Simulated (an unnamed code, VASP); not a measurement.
# Cross-check of VZn2N3 between VASP and the unnamed code

Wanted: the spread between two codes on one cell, functional and k mesh.

Calculated with the unnamed code; plane waves, with VASP 6.6.1 beside it; single point at LDA and single point at LDA, DFT+U.

## (1) Starting point

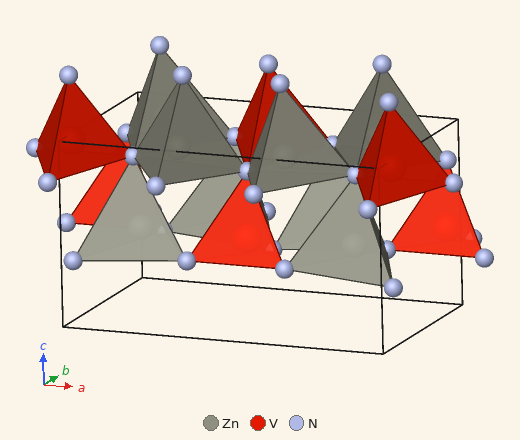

Start, viewed slightly off an axis; zinc grey, vanadium red, nitrogen light blue. This picture shows the conventional cell, with its axes. Some periodic images of atoms are drawn too.

As a file:

```xyz
12
Lattice="4.7488 -2.7811 0.0000 4.7488 2.7811 0.0000 0.0000 0.0000 5.2398" Properties=species:S:1:pos:R:3 pbc="T T T"
Zn    6.3317    0.9106    2.7609
Zn    3.1659    0.9106    2.7609
Zn    3.1659   -0.9106    0.1410
Zn    6.3317   -0.9106    0.1410
V     4.7488    1.8784    0.2006
V     4.7488   -1.8784    2.8205
N     4.7488    1.9663    3.5706
N     4.7488   -1.9663    0.9507
N     6.1986    1.0047    0.7390
N     3.2991    1.0047    0.7390
N     3.2991   -1.0047    3.3588
N     6.1986   -1.0047    3.3588
```

## (2) the unnamed code: single point, LDA

The unnamed code runs on its default PAW (the set named soft_2) files.

With cell and atoms fixed, the geometry can't cause a difference; cores, projectors, grids and the points listed under the comparison can.

input.yaml reads:

```yaml
crystal:
  lattice:
    - [4.7488431601, -2.7810502962, 0.0]
    - [4.7488431601, 2.7810502962, 0.0]
    - [0.0, 0.0, 5.23976807]
  atoms:
    - { symbol: Zn, position: [0.50295362, 0.83036994, 0.52691857] }
    - { symbol: Zn, position: [0.16963006, 0.49704638, 0.52691857] }
    - { symbol: Zn, position: [0.49704638, 0.16963006, 0.02691857] }
    - { symbol: Zn, position: [0.83036994, 0.50295362, 0.02691857] }
    - { symbol: V, position: [0.16229467, 0.83770533, 0.03829148], spin: 2.0 }
    - { symbol: V, position: [0.83770533, 0.16229467, 0.53829148], spin: 2.0 }
    - { symbol: "N", position: [0.14648015, 0.85351985, 0.68143831] }
    - { symbol: "N", position: [0.85351985, 0.14648015, 0.18143831] }
    - { symbol: "N", position: [0.47200646, 0.83327278, 0.14102754] }
    - { symbol: "N", position: [0.16672722, 0.52799354, 0.14102754] }
    - { symbol: "N", position: [0.52799354, 0.16672722, 0.64102754] }
    - { symbol: "N", position: [0.83327278, 0.47200646, 0.64102754] }
hamiltonian:
  xc: lda
  pseudopotentials: { kind: paw }
magnetization:
  spin_polarized: true
kpoints:
  mp_grid: { grid: [4, 4, 3] }
scf:
  occupations: { method: gaussian, width: 0.05 }
  n_extra_bands: 11
output:
  forces: true
  stress: true
  eigenvalues: true
  write_density: true
  write_potential: true
  elf: true
  volumetric_format: npy
```

Command:

```bash
$ dft run input.yaml --threads 4 --pin off --max-ram 9216MiB --backend cpu --events-out ev --progress --plain --runs-dir out
```

Numbers of over 12 decimals in the logs are rounded to 6 here.

The program printed:

```text
Warning: the band count 63 (scf.n_extra_bands) hosts the net moment |M| = 4.0000 μB (N_el = 104) but caps the reachable moment at 2·n_bands − N_el = 22.0000 μB, below the 66 bands that the automatic rule leaves for it — a moment growing past the seed, or the majority channel's smearing tail, pins there with fewer empty majority states than that count leaves; raise or omit scf.n_extra_bands unless the cap is intended
scf.n_extra_bands = 11 over 52 filled bands (N_el = 104.0): the run solves 63 bands
Engine: dft, aarch64-unknown-linux-gnu
Pseudopotentials: kind: paw
Pseudopotential: Zn, paw, valence charge 12, recommended cutoff 420 eV (normal), Zn.paw
Pseudopotential: V, paw, valence charge 13, recommended cutoff 420 eV (normal), V.paw
Pseudopotential: N, paw, valence charge 5, recommended cutoff 420 eV (normal), N.paw
Functional definition: SPW92
  exchange = slater_x
  correlation = pw_c
Crystal: 12 atoms, lattice volume = 138.401 Å³
Basis set: ecut = 420 eV, 2699 PW (Γ)
Bands: 63, of which v1, the nominal top of the filled ones, is band 52 counted from 1 (51 counted from 0)
Symmetry: 4 space group operations
Space group: Cmc21 (ITA 36), of the structure as read, at distance tolerance 5.2e-5 Å
Magnetic group: BNS 36.172 (UNI 270), of the structure as read, at distance tolerance 5.2e-5 Å
k-points: 14 of 48 (time reversal used)
Non-local potential: Zn, projectors of the file, l = 0: 2, l = 1: 2, l = 2: 3, l = 3: 1
Non-local potential: V, projectors of the file, l = 0: 3, l = 1: 2, l = 2: 3, l = 3: 1
Non-local potential: N, projectors of the file, l = 0: 2, l = 1: 2, l = 2: 1
PAW form: soft (Blöchl's): semilocal exchange-correlation on the pseudo side does not see the compensation charge
PAW frozen core: Zn, regenerated for the run's functional, and the local potential with it (the file was generated under x = pbe(κ = 0.804, μ = 0.219515), c = pbe(β = 0.066725))
PAW frozen core: V, regenerated for the run's functional, and the local potential with it (the file was generated under x = pbe(κ = 0.804, μ = 0.219515), c = pbe(β = 0.066725))
PAW frozen core: N, regenerated for the run's functional, and the local potential with it (the file was generated under x = pbe(κ = 0.804, μ = 0.219515), c = pbe(β = 0.066725))
PAW one-centre angular grid: Zn, 590 points (default); XC on 64 Gauss nodes
PAW one-centre angular grid: V, 590 points (default); XC on 64 Gauss nodes
PAW one-centre angular grid: N, 110 points (default); XC on 64 Gauss nodes
Initial density: superposition of atomic densities (chi_scale 0.1, normalization cell, long waves kept (reshape's long-wave potential 0.01 eV rms))
Starting moments: Σ|m| = 4 μB on 2 of 12 sites
Initial wavefunctions: pseudopotential atomic-orbital guess
Functional: x = slater, c = lda
SCF iter   1: F=—  HF=-20961.337778 eV  |F-HF|=—  |Δ(HF+E_count)|=         —  Δρ=9.84e-2 (↑9.84e-2 ↓6.25e-2)  dr2=1.54e1  dr2_m=5.16e0  M=0.000 μB ∫|m|=0.182 μB  β_m=0.30  ethr=3.10e-3  ⟨swp⟩=6.4  Hψ=5881  notcnv=0
Mixer restart at iter 1: flushing history
preconditioner: auto → Resta (q_TF=auto, 2.601 Å⁻¹)  ε∞=11.1  [insulator: Δε(μ)=2.123 eV  Ē_g=9.316 eV  σ=0.050 eV  W_gap=1.00  n_scr=40 (ndim 8)  ℏωp=29.6 eV  f_vac=0.000  D(μ)=0.00/eV (n_scr^D=0)  ε∞_Penn≈11.1]
spin=Collinear: Resta preconditioning applied to the charge; magnetization (m = ρ↑ − ρ↓) channel mixes plain (no charge-response kernel on spin).
SCF iter   2: F=—  HF=-20955.471818 eV  |F-HF|=—  |Δ(HF+E_count)|=    5.87e0  Δρ=5.30e-2 (↑5.30e-2 ↓4.90e-2)  dr2=3.43e0  dr2_m=2.53e0  M=0.000 μB ∫|m|=0.183 μB  β_m=0.47  ethr=3.10e-3  ⟨swp⟩=2.8  Hψ=3462  notcnv=0  defer=154
SCF iter   3: F=—  HF=-20954.752551 eV  |F-HF|=—  |Δ(HF+E_count)|=   7.19e-1  Δρ=2.56e-2 (↑1.33e-2 ↓2.56e-2)  dr2=1.27e0  dr2_m=3.19e-1  M=0.000 μB ∫|m|=0.109 μB  β_m=0.72  ethr=3.10e-3  ⟨swp⟩=2.0  Hψ=2414  notcnv=0  defer=154
SCF iter   4: F=—  HF=-20955.065840 eV  |F-HF|=—  |Δ(HF+E_count)|=   3.13e-1  Δρ=5.10e-3 (↑5.10e-3 ↓4.98e-3)  dr2=1.37e-1  dr2_m=4.13e-4  M=0.000 μB ∫|m|=0.020 μB  β_m=0.72  ethr=1.22e-3  ⟨swp⟩=3.5  Hψ=3879  notcnv=0  defer=150
SCF iter   5: F=—  HF=-20955.036692 eV  |F-HF|=—  |Δ(HF+E_count)|=   2.91e-2  Δρ=3.67e-3 (↑3.59e-3 ↓3.67e-3)  dr2=4.10e-2  dr2_m=7.44e-5  M=0.000 μB ∫|m|=0.008 μB  β_m=0.62  ethr=1.32e-4  ⟨swp⟩=2.0  Hψ=2986  notcnv=0  defer=150
SCF iter   6: F=—  HF=-20955.028176 eV  |F-HF|=—  |Δ(HF+E_count)|=   8.52e-3  Δρ=1.48e-3 (↑1.48e-3 ↓1.45e-3)  dr2=1.07e-2  dr2_m=7.74e-6  M=0.000 μB ∫|m|=0.005 μB  β_m=0.81  ethr=3.95e-5  ⟨swp⟩=2.0  Hψ=3266  notcnv=0  defer=150
SCF iter   7: F=—  HF=-20955.032987 eV  |F-HF|=—  |Δ(HF+E_count)|=   4.81e-3  Δρ=5.04e-4 (↑5.04e-4 ↓4.86e-4)  dr2=1.41e-3  dr2_m=9.40e-7  M=0.000 μB ∫|m|=0.002 μB  β_m=0.79  ethr=1.03e-5  ⟨swp⟩=2.0  Hψ=2988  notcnv=0  defer=150
SCF iter   8: F=—  HF=-20955.033090 eV  |F-HF|=—  |Δ(HF+E_count)|=   1.03e-4  Δρ=1.74e-4 (↑1.72e-4 ↓1.74e-4)  dr2=1.73e-4  dr2_m=1.49e-7  M=0.000 μB ∫|m|=0.001 μB  β_m=0.80  ethr=1.36e-6  ⟨swp⟩=2.0  Hψ=3164  notcnv=0  defer=150
SCF iter   9: F=—  HF=-20955.033087 eV  |F-HF|=—  |Δ(HF+E_count)|=   2.28e-6  Δρ=9.81e-5 (↑9.78e-5 ↓9.81e-5)  dr2=5.97e-5  dr2_m=3.76e-9  M=0.000 μB ∫|m|=0.000 μB  β_m=0.77  ethr=1.66e-7  ⟨swp⟩=2.0  Hψ=2964  notcnv=0  defer=150
SCF iter  10: F=—  HF=-20955.033090 eV  |F-HF|=—  |Δ(HF+E_count)|=   3.05e-6  Δρ=2.68e-5 (↑2.68e-5 ↓2.30e-5)  dr2=2.66e-6  dr2_m=2.04e-8  M=0.000 μB ∫|m|=0.000 μB  β_m=0.82  ethr=5.74e-8  ⟨swp⟩=2.0  Hψ=3138  notcnv=0  defer=150
SCF iter  11: F=—  HF=-20955.033090 eV  |F-HF|=—  |Δ(HF+E_count)|=   3.85e-8  Δρ=7.33e-6 (↑6.37e-6 ↓7.33e-6)  dr2=2.75e-7  dr2_m=9.24e-10  M=0.000 μB ∫|m|=0.000 μB  β_m=0.91  ethr=2.56e-9  ⟨swp⟩=2.6  Hψ=3222  notcnv=0  defer=150
SCF iter  12: F=—  HF=-20955.033090 eV  |F-HF|=—  |Δ(HF+E_count)|=   1.26e-8  Δρ=3.92e-6 (↑3.92e-6 ↓3.51e-6)  dr2=9.78e-8  dr2_m=7.17e-11  M=0.000 μB ∫|m|=0.000 μB  β_m=0.90  ethr=2.64e-10  ⟨swp⟩=2.2  Hψ=3096  notcnv=0  defer=150
SCF iter  13: F=-20955.033090 eV  HF=-20955.033090 eV  |F-HF|=1.62e-8  |Δ(HF+E_count)|=   1.15e-9  Δρ=1.62e-6 (↑1.62e-6 ↓1.45e-6)  dr2=1.90e-8  dr2_m=1.23e-11  M=0.000 μB ∫|m|=0.000 μB  ethr=9.40e-11  ⟨swp⟩=12.0  Hψ=11593  notcnv=0
SCF 1 converged in 13 iterations: F = -20955.033090 eV  dr2 = 1.90e-8
  greatest PAW one-centre occupation: 1.000 electrons in one spin orbital (limit 2), on the V atom at site 5 (counted from 0), in its partial waves of l = 0
WARN: the starting moments were not kept: the SCF closed with an absolute magnetisation of 6.8e-6 μB, where they sum to 4 μB in size (2 sites). That is at most 0.1 of that sum. Measured as dr2_m measures the in/out step, that magnetisation stands 5.6e-12 eV from none, at or under the dr2_threshold of 1.0e-7 eV: it is no larger than a step whose dr2_m would equal this threshold. The system may hold no moment; this SCF [...]
SCF converged after 13 iterations
Magnetization: 0.0000 μB (52.0000 up, 52.0000 down)
Absolute magnetization: 0.0000 μB (∫|ρ↑−ρ↓|, with the PAW one-centre terms)
Spin contamination: 0.0000 ħ² per cell (⟨S²⟩ above its minimum at these occupations)
Per-site moments (μB) at R_I (Å): [(3.072752416316895e-8, 0.829469), (3.0727524119486533e-8, 0.829469), (3.0727524283133795e-8, 0.829469), (3.072752406541231e-8, 0.829469), (-1.006331845193957e-6, 0.732666), (-1.0063318451909034e-6, 0.732666), (4.4312760811664753e-7, 0.772157), (4.431276081091147e-7, 0.772157), (4.913094049602688e-7, 0.732666), (4.91309404948857e-7, 0.732666), (4.913094049341315e-7, 0.732666), (4.913094049723906e-7, 0.732666)]
Free energy (F): -20955.033090 eV
Harris-Foulkes:  -20955.033090 eV  (|F-HF|=1.62e-8)
Internal energy: -20955.033090 eV  (E = F + TS)
E sigma→0 (E₀):  -20955.033090 eV
Fermi energy:    9.441821 eV
--- Per-component energies (eV) ---
  E_band       = -257.705773
  E_kinetic    = 1971.832221
  E_local      = -10063.992730  (includes V_loc(G=0)·N_el)
  E_nonlocal   = 2665.570777
  E_hartree    = 4134.987796
  E_xc         = -1153.552570
  E_vxc        = -994.750320  (∫ρ·V_xc dr)
  E_paw        = -9854.158014  (= ΣΔE_a)
  E_vpaw       = -2106.334075  (= ΣTr[D̂ρ^β])
  E_aug_tail   = -0.000554  (compensation charges beyond the density's cutoff)
  E_ewald      = -8663.121146
  E_core_change = 7.401129  (= ΣΔE_core)
  E_smearing   = -0.000000  (= −TS)
  E_closure    = 0.000000  (closes the sum)
  Σ components = -20955.033090   (vs F -20955.033090, Δ=0.00e0)
--- Forces (eV/Å), atoms counted from 1 ---
  atom   1  Zn     0.00837727     0.00357006    -0.00854154
  atom   2  Zn    -0.00837727     0.00357006    -0.00854154
  atom   3  Zn    -0.00837727    -0.00357006    -0.00854154
  atom   4  Zn     0.00837727    -0.00357006    -0.00854154
  atom   5  V     -0.00000000    -0.03078220     0.02931578
  atom   6  V      0.00000000     0.03078220     0.02931578
  atom   7  N     -0.00000000     0.09168623     0.08871536
  atom   8  N      0.00000000    -0.09168623     0.08871536
  atom   9  N     -0.10967692     0.05853961    -0.05046489
  atom  10  N      0.10967692     0.05853961    -0.05046489
  atom  11  N      0.10967692    -0.05853961    -0.05046489
  atom  12  N     -0.10967692    -0.05853961    -0.05046489
  max |Σ_I F_I| component: 3.65e-5 eV/Å
--- Stress (GPa, compression-positive) ---
       -8.484133       0.000000       0.000000
        0.000000      -8.539134       0.000000
        0.000000       0.000000      -8.176715
  P = ⅓ Tr σ = -8.4000 GPa (-84.000 kbar)
--- Band table (eV; the first three rows and the last of 28) ---
  k-point 0 ↑: bands = [... 48 lower, 7.3864, 7.8403, 7.8468, 7.9848, 10.5094, 10.8349, 11.0205, 11.4752, ... 7 higher]
  k-point 1 ↑: bands = [... 48 lower, 7.7936, 8.1491, 8.4381, 8.4678, 10.6922, 10.8643, 10.9403, 11.0989, ... 7 higher]
  k-point 2 ↑: bands = [... 48 lower, 7.5649, 7.6616, 8.0028, 8.3524, 10.5734, 10.7831, 10.8940, 11.8178, ... 7 higher]
  k-point 13 ↓: bands = [... 48 lower, 7.8573, 7.9242, 8.4912, 8.4988, 10.6299, 10.6613, 11.1918, 11.5859, ... 7 higher]
```

It took 15 s on 4 threads of Arm Neoverse V1, shared host; peak memory 0.61 GiB.

The column dr2 measures how far the density is from self-consistency, as an energy; F and HF (Harris–Foulkes) agree once it is small.

The run ends at a pressure of -8.40 GPa, with forces up to 0.13 eV/Å.

(Continued in part 2 of 3.)

[Lines on the potential files, build, host, timing and source positions are cut from VASP's logs without a mark.]

[Logs are printed without paths, hosts, clocks, repeated set-up lines and the standing remarks that a program may print on its own settings, such as how far it seeks lower states.]

[Hosts, paths, dates, database ids (printed as entryN), source tags and the programs' standing remarks are cut or masked in the printed files.]
